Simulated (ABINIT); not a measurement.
**Li2HN (R3m): G0W0 in ABINIT against the k mesh**

Aim: move the k mesh of a G0W0 run on Li2HN (R3m) over a wide range.

Program: ABINIT 10.8.3. Level of theory: PBEsol and many-body steps on it, plane waves. Results are calculated unless marked as measured.

### Step 1. The starting structure

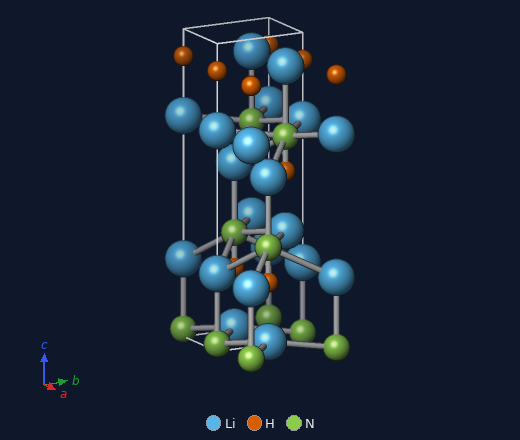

The cell as given, slightly off an axis (lithium blue, hydrogen orange, nitrogen green). 2×1×1 cells are drawn. This picture shows the conventional cell, with its axes. Bonds to atoms that aren't drawn are left out. Some periodic images of atoms are drawn too.

The cell and positions are those that the Materials Project relaxed with its own functionals (PBE, PBE+U or r2SCAN), kept fixed.

### Step 2. Empty states on the mesh, 4×4×4 mesh, 91 bands

This step: ABINIT 10.8.3; DFT, PBEsol, plane waves, norm-conserving pseudopotentials.

The sums over transitions need many empty states on a uniform mesh; this step solves for them.

The input, run.abi:

```
acell 3*1.0 Angstrom
rprim 
  1.801550854310 1.040125870694 3.032341226900
  -1.801550854310 1.040125870694 3.032341226900
  0.000000000000 -2.080251741389 3.032341226900
ntypat 3
znucl 3 1 7
natom 4
typat 1 1 2 3
xred 
  0.282210000000 0.282210000000 0.282210000000
  0.747246000000 0.747246000000 0.747246000000
  0.088517000000 0.088517000000 0.088517000000
  0.975026000000 0.975026000000 0.975026000000
pp_dirpath "pseudos"
pseudos "Li.upf, H.upf, N.upf"
ecut 36
ngkpt 4 4 4
nshiftk 1
shiftk 0 0 0
kptopt 1
chksymbreak 0
irdden 1
istwfk *1
nband 91
prtvol 0
optdriver 6
gwr_task "HDIAGO"
paral_kgb 0
occopt 1
indata_prefix "in"
outdata_prefix "out"
tmpdata_prefix "tmp"
```

Launch:

```console
> OMP_NUM_THREADS=1 mpirun -n 4 abinit run.abi > log
```

Numbers of over 12 decimals in the logs are rounded to 6 here.

The log of the run:

```text
.Version 10.8.3 of ABINIT. v10.8.2 released Aug 2026.

 Symmetries : space group R3 m (#160); Bravais hR (rhombohedral)
[... echo of the input left out ...]
== DATASET  1 ==================================================================
-   mpi_nproc: 4, omp_nthreads: 1 (-1 if OMP is not activated)

--- !DatasetInfo
iteration_state: {dtset: 1, }
dimensions: {natom: 4, nkpt: 13, mband: 91, nsppol: 1, nspinor: 1, nspden: 1, mpw: 2393, }
cutoff_energies: {ecut:  36.0, pawecutdg:  -1.0, }
[...]
Direct band gap semiconductor
 Fundamental gap:     2.408 (eV)
   VBM:     1.344 (eV) at k: [ 0.0000E+00,  0.0000E+00,  0.0000E+00]
   CBM:     3.753 (eV) at k: [ 0.0000E+00,  0.0000E+00,  0.0000E+00]
 Direct gap:         2.408 (eV) at k: [ 0.0000E+00,  0.0000E+00,  0.0000E+00]

== END DATASET(S) ==============================================================
================================================================================

 -outvars: echo values of variables after computation  --------
           etotal      0.0000000000E+00
            nband          91
             nkpt          13
          spgroup         160
 [... the other variables as echoed above ...]

 Calculation completed.
```

Run time: 45 s. Hardware: 4 MPI ranks of Arm Neoverse V1, shared host; peak memory 1.5 GiB.

This step gave:

```
gap                                                           : 2.408 eV
k of the valence top                                          : 0, 0, 0
k of the conduction bottom                                    : 0, 0, 0
least direct gap                                              : 2.408 eV
k points computed                                             : 13
lowest point of the top converged band, above the valence top : 89.4854 eV
```

On this mesh the gap is 2.408 eV.

The density comes from a self-consistent run that is not shown.

### Step 3. Empty states on the mesh, 2×2×2 mesh, 29 bands

Changes to run.abi since step 2:

```diff
@@ -17,3 +17,3 @@
 ecut 36
-ngkpt 4 4 4
+ngkpt 2 2 2
 nshiftk 1
@@ -22,10 +22,10 @@
 chksymbreak 0
+iscf -2
 irdden 1
 istwfk *1
-nband 91
+nband 29
+nbdbuf 4
+tolwfr 1e-09
+nstep 60
 prtvol 0
-optdriver 6
-gwr_task "HDIAGO"
-paral_kgb 0
-occopt 1
 indata_prefix "in"
```

The log of the run:

```text
.Version 10.8.3 of ABINIT. v10.8.2 released Aug 2026.

 Symmetries : space group R3 m (#160); Bravais hR (rhombohedral)
[... echo of the input left out ...]
== DATASET  1 ==================================================================
-   mpi_nproc: 4, omp_nthreads: 1 (-1 if OMP is not activated)

--- !DatasetInfo
iteration_state: {dtset: 1, }
dimensions: {natom: 4, nkpt: 4, mband: 29, nsppol: 1, nspinor: 1, nspden: 1, mpw: 2388, }
cutoff_energies: {ecut:  36.0, pawecutdg:  -1.0, }
[...]
0.35912    0.35912    0.52063    0.58293    0.58293    0.60025    0.60025    0.72779
   0.86037    0.88420    0.88420    0.90234    1.12113    1.34539    1.34539    1.42527
   1.42527    1.44335    1.44335    1.48238    1.51737
 prteigrs : prtvol=0 or 1, do not print more k-points.

== END DATASET(S) ==============================================================
================================================================================

 -outvars: echo values of variables after computation  --------
            nband          29
             nkpt           4
          spgroup         160
 [... the other variables as echoed above ...]

 Calculation completed.
```

Elapsed: 3 s, on 4 MPI ranks; peak memory 0.07 GiB.

Numbers from this step:

| Quantity | Value |
| --- | --- |
| gap | 2.408 eV |
| k of the valence top | 0, 0, 0 |
| k of the conduction bottom | 0, 0, 0 |
| least direct gap | 2.408 eV |
| k points computed | 4 |
| lowest point of the top converged band, above the valence top | 32.71 eV |

On this mesh the gap is 2.408 eV.

### Step 4. Empty states on the mesh, 6×6×6 mesh, 29 bands

Changes to run.abi since step 3:

```diff
@@ -17,3 +17,3 @@
 ecut 36
-ngkpt 2 2 2
+ngkpt 6 6 6
 nshiftk 1
```

The log of the run:

```text
.Version 10.8.3 of ABINIT. v10.8.2 released Aug 2026.

 Symmetries : space group R3 m (#160); Bravais hR (rhombohedral)
[... echo of the input left out ...]
== DATASET  1 ==================================================================
-   mpi_nproc: 4, omp_nthreads: 1 (-1 if OMP is not activated)

--- !DatasetInfo
iteration_state: {dtset: 1, }
dimensions: {natom: 4, nkpt: 32, mband: 29, nsppol: 1, nspinor: 1, nspden: 1, mpw: 2391, }
cutoff_energies: {ecut:  36.0, pawecutdg:  -1.0, }
[...]
0.35912    0.35912    0.52063    0.58293    0.58293    0.60025    0.60025    0.72779
   0.86037    0.88420    0.88420    0.90234    1.12113    1.34539    1.34539    1.42527
   1.42527    1.44335    1.44335    1.48238    1.51737
 prteigrs : prtvol=0 or 1, do not print more k-points.

== END DATASET(S) ==============================================================
================================================================================

 -outvars: echo values of variables after computation  --------
            nband          29
             nkpt          32
          spgroup         160
 [... the other variables as echoed above ...]

 Calculation completed.
```

It took 9.9 s on 4 MPI ranks; peak memory 0.27 GiB; 39 s of CPU time.

Numbers from this step:

- gap: 2.408 eV
- k of the valence top: 0, 0, 0
- k of the conduction bottom: 0, 0, 0
- least direct gap: 2.408 eV
- k points computed: 32
- lowest point of the top converged band, above the valence top: 31.44 eV

On this mesh the gap is 2.408 eV.

### Step 5. Empty states on the mesh, 8×8×8 mesh, 29 bands

Changes to run.abi since step 4:

```diff
@@ -17,3 +17,3 @@
 ecut 36
-ngkpt 6 6 6
+ngkpt 8 8 8
 nshiftk 1
```

The log of the run:

```text
.Version 10.8.3 of ABINIT. v10.8.2 released Aug 2026.

 Symmetries : space group R3 m (#160); Bravais hR (rhombohedral)
[... echo of the input left out ...]
== DATASET  1 ==================================================================
-   mpi_nproc: 4, omp_nthreads: 1 (-1 if OMP is not activated)

--- !DatasetInfo
iteration_state: {dtset: 1, }
dimensions: {natom: 4, nkpt: 65, mband: 29, nsppol: 1, nspinor: 1, nspden: 1, mpw: 2393, }
cutoff_energies: {ecut:  36.0, pawecutdg:  -1.0, }
[...]
0.35912    0.35912    0.52063    0.58293    0.58293    0.60025    0.60025    0.72779
   0.86037    0.88420    0.88420    0.90234    1.12113    1.34539    1.34539    1.42527
   1.42527    1.44335    1.44335    1.48238    1.51737
 prteigrs : prtvol=0 or 1, do not print more k-points.

== END DATASET(S) ==============================================================
================================================================================

 -outvars: echo values of variables after computation  --------
            nband          29
             nkpt          65
          spgroup         160
 [... the other variables as echoed above ...]

 Calculation completed.
```

The job ended after 19 s (4 MPI ranks; peak memory 0.31 GiB; 76 s of CPU time).

This step gave:

```yaml
gap: 2.408 eV
k_of_the_valence_top: 0, 0, 0
k_of_the_conduction_bottom: 0, 0, 0
least_direct_gap: 2.408 eV
k_points_computed: 65
lowest_point_of_the_top_converged_band_above_the_valence_top: 31.46 eV
```

On this mesh the gap is 2.408 eV.

### Step 6. Screening, 2×2×2 mesh, 25 bands, screening to 106.1 eV

The RPA dielectric matrix is built and inverted for each q.

This step: RPA screening on PBEsol, plane waves, norm-conserving pseudopotentials.

Changes to run.abi since step 5:

```diff
@@ -17,3 +17,3 @@
 ecut 36
-ngkpt 8 8 8
+ngkpt 2 2 2
 nshiftk 1
@@ -22,10 +22,11 @@
 chksymbreak 0
-iscf -2
-irdden 1
 istwfk *1
-nband 29
-nbdbuf 4
-tolwfr 1e-09
-nstep 60
-prtvol 0
+occopt 1
+irdwfk 1
+optdriver 3
+nband 25
+ecuteps 3.9
+inclvkb 2
+awtr 1
+symchi 1
 indata_prefix "in"
```

The log of the run:

```text
.Version 10.8.3 of ABINIT. v10.8.2 released Aug 2026.

 Symmetries : space group R3 m (#160); Bravais hR (rhombohedral)
[... echo of the input left out ...]
== DATASET  1 ==================================================================
-   mpi_nproc: 4, omp_nthreads: 1 (-1 if OMP is not activated)

--- !DatasetInfo
iteration_state: {dtset: 1, }
dimensions: {natom: 4, nkpt: 4, mband: 25, nsppol: 1, nspinor: 1, nspden: 1, mpw: 2388, }
cutoff_energies: {ecut:  36.0, pawecutdg:  -1.0, }
electrons: {nelect:   1.20000000E+01, charge:   0.00000000E+00, occopt:   1.00000000E+00, tsmear:   1.00000000E-02, }

 SCREENING: Calculation of the susceptibility and dielectric matrices

 Based on a program developped by R.W. Godby, V. Olevano, G. Onida, and L. Reining.
 Incorporated in ABINIT by V. Olevano, G.-M. Rignanese, and M. Torrent.
.Using double precision arithmetic ; gwpc =  8

[... cell and pseudopotentials left out ...]
--------------------------------------------------------------------------------

 ==== K-mesh for the wavefunctions ====
 Number of points in the irreducible wedge :     4
[... list of points left out ...]
 Together with  6 symmetry operations and time-reversal symmetry
 yields     8 points in the full Brillouin Zone.

 ==== Q-mesh for the screening function ====
 Number of points in the irreducible wedge :     4
[... list of points left out ...]
 Together with  6 symmetry operations and time-reversal symmetry
 yields     8 points in the full Brillouin Zone.

 setmesh: FFT mesh size selected  =    25x   25x   25
          total number of points  =        15625

 vcoul_init : cutoff-mode = AUXILIARY_FUNCTION
 q-points for optical limit:   1
     1)      0.000010    0.000020    0.000030

- screening: taking advantage of time-reversal symmetry
- Maximum band index for partially occupied states nbvw = 6
- Remaining bands to be divided among processors   nbcw = 19
- Number of bands treated by each node ~4

 Number of electrons calculated from density =   12.0000; Expected =   12.0000
 average of density, n =  0.052158
 r_s =    1.6603
 omega_plasma =   22.0301 [eV]

 calculating chi0 at frequencies [eV] :
  1    0.000000E+00    0.000000E+00
  2    0.000000E+00    2.203013E+01

--------------------------------------------------------------------------------
  q-point number  1        q = ( 0.000000, 0.000000, 0.000000) [r.l.u.]
--------------------------------------------------------------------------------
[... chi0 elements left out ...]
 For q-point:  0.000010 0.000020 0.000030
  dielectric constant =   5.6684
  dielectric constant without local fields =   6.4782

  Average fulfillment of the sum rule on Im[epsilon] for q-point    1 :     33.74  [%]
[... wings left out ...]
  q-point number  2        q = ( 0.500000, 0.000000, 0.000000) [r.l.u.]
--------------------------------------------------------------------------------
[... chi0 elements left out ...]
  Average fulfillment of the sum rule on Im[epsilon] for q-point    2 :     48.63  [%]

 [... 2 further q-points ...]
```

Run time: 2.2 s. Hardware: 4 MPI ranks; peak memory 0.08 GiB; 8.6 s of CPU time.

Numbers from this step:

| Item | Value |
| --- | --- |
| ε∞ with local fields, on this mesh, along the program's q direction | 5.668 |
| the same without local fields | 6.478 |
| plasma frequency | 22.03 eV |
| plane waves in the screening matrix | 71 |

Local fields lower ε∞ by 13 %. On a Γ-centred mesh this coarse the value itself is usually too large, while a short band sum pulls it down.

### Step 7. 2×2×2

This step: G0W0 on PBEsol, plane waves, norm-conserving pseudopotentials.

Changes to run.abi since step 6:

```diff
@@ -25,8 +25,15 @@
 irdwfk 1
-optdriver 3
+optdriver 4
 nband 25
+gwcalctyp 0
+ecutsigx 36
+symsigma 1
+nkptgw 1
+kptgw 
+  0.0000000000 0.0000000000 0.0000000000
+bdgw 
+  5 8
 ecuteps 3.9
-inclvkb 2
-awtr 1
-symchi 1
+irdscr 1
+ppmodel 1
 indata_prefix "in"
```

The log of the run:

```text
.Version 10.8.3 of ABINIT. v10.8.2 released Aug 2026.

 Symmetries : space group R3 m (#160); Bravais hR (rhombohedral)
[... echo of the input left out ...]
== DATASET  1 ==================================================================
-   mpi_nproc: 4, omp_nthreads: 1 (-1 if OMP is not activated)

--- !DatasetInfo
iteration_state: {dtset: 1, }
dimensions: {natom: 4, nkpt: 4, mband: 25, nsppol: 1, nspinor: 1, nspden: 1, mpw: 2388, }
cutoff_energies: {ecut:  36.0, pawecutdg:  -1.0, }
electrons: {nelect:   1.20000000E+01, charge:   0.00000000E+00, occopt:   1.00000000E+00, tsmear:   1.00000000E-02, }

 SIGMA: Calculation of the GW corrections

 Based on a program developped by R.W. Godby, V. Olevano, G. Onida, and L. Reining.
 Incorporated in ABINIT by V. Olevano, G.-M. Rignanese, and M. Torrent.
.Using double precision arithmetic ; gwpc =  8

[... cell and pseudopotentials left out ...]
--------------------------------------------------------------------------------

 ==== K-mesh for the wavefunctions ====
 Number of points in the irreducible wedge :     4
[... list of points left out ...]
 Together with  6 symmetry operations and time-reversal symmetry
 yields     8 points in the full Brillouin Zone.

 ==== Q-mesh for screening function ====
 Number of points in the irreducible wedge :     4
[... list of points left out ...]
 Together with  6 symmetry operations and time-reversal symmetry
 yields     8 points in the full Brillouin Zone.

 vcoul_init : cutoff-mode = AUXILIARY_FUNCTION
 q-points for optical limit:   1
     1)      0.000010    0.000020    0.000030
 setmesh: FFT mesh size selected  =    40x   40x   40
          total number of points  =        64000

 Number of electrons calculated from density =   12.0000; Expected =   12.0000
 average of density, n =  0.052158
 r_s =    1.6603
 omega_plasma =   22.0301 [eV]

 === KS Band Gaps ===
  >>>> For spin  1
   Minimum direct gap =   2.4084 [eV], located at k-point      :   0.0000  0.0000  0.0000
   Fundamental gap    =   2.4084 [eV], Top of valence bands at :   0.0000  0.0000  0.0000
                                       Bottom of conduction at :   0.0000  0.0000  0.0000
 SIGMA fundamental parameters:
 PLASMON POLE MODEL  1
 number of plane-waves for SigmaX                 2373
 number of plane-waves for SigmaC and W             71
 number of plane-waves for wavefunctions          2373
 number of bands                                    25
 number of independent spin polarizations            1
 number of spinorial components                      1
 number of k-points in IBZ                           4
 number of q-points in IBZ                           4
 number of symmetry operations                       6
 number of k-points in BZ                            8
 number of q-points in BZ                            8
 number of frequencies for dSigma/dE                 9
 frequency step for dSigma/dE [eV]                0.25
 number of omega for Sigma on real axis              0
 max omega for Sigma on real axis  [eV]           0.00
 zcut for avoiding poles [eV]                     0.10

 EPSILON^-1 parameters (SCR file):
 dimension of the eps^-1 matrix on file             71
 dimension of the eps^-1 matrix used                71
 number of plane-waves for wavefunctions          2373
 number of bands                                    25
 number of q-points in IBZ                           4
 number of frequencies                               2
 number of real frequencies                          1
 number of imag frequencies                          1

 matrix elements of self-energy operator (all in [eV])

 Perturbative Calculation

--- !SelfEnergy_ee
iteration_state: {dtset: 1, }
kpoint     : [   0.000,    0.000,    0.000, ]
spin       : 1
KS_gap     :    2.408
QP_gap     :    3.614
Delta_QP_KS:    1.206
data: !SigmaeeData |
     Band     E0 <VxcDFT>   SigX SigC(E0)      Z dSigC/dE  Sig(E)    E-E0       E
        5   1.344 -16.035 -19.840   3.834   0.776  -0.288 -16.013   0.022   1.366
        6   1.344 -16.035 -19.840   3.834   0.776  -0.288 -16.013   0.022   1.366
        7   3.753 -10.085  -5.198  -3.386   0.818  -0.222  -8.857   1.228   4.980
        8   8.129  -9.217  -3.805  -3.540   0.825  -0.213  -7.673   1.544   9.672

== END DATASET(S) ==============================================================
================================================================================

 -outvars: echo values of variables after computation  --------
           etotal      0.0000000000E+00
            nband          25
             nkpt           4
          spgroup         160
 [... the other variables as echoed above ...]

 Calculation completed.
```

Wall time 2.2 s (4 MPI ranks); peak memory 0.09 GiB; 8.3 s of CPU time.

This step gave:

```
G0W0 gap on the points computed              : 3.614 eV
starting gap on the mesh                     : 2.408 eV
k of the valence top                         : 0, 0, 0
k of the conduction bottom                   : 0, 0, 0
Z at the valence top                         : 0.776
Z at the conduction bottom                   : 0.818
least direct G0W0 gap on the computed points : 3.614 eV
```

(Continued in part 2 of 2.)

[Paths, hosts, dates, memory and timing lines, banners, echoed tables and standing remarks are left out of the program output.]

[Logs are printed without paths, hosts, clocks, repeated set-up lines and the standing remarks that a program may print on its own settings, such as how far it seeks lower states.]

[Runs of the session that timed out or met a known fault of the program may be left out.]

[Hosts, paths, dates, database ids (printed as entryN), source tags and the programs' standing remarks are cut or masked in the printed files.]

[G0W0 gaps are taken among the corrected bands and points alone; a level outside them can change the order at an edge.]

[Where the unnamed code stands beside ABINIT at settings called matched, ABINIT's density can come from a denser mesh and the files from another edition; pairs whose starting gaps differed by over 0.03 eV were left out, so agreement reads better than it is.]
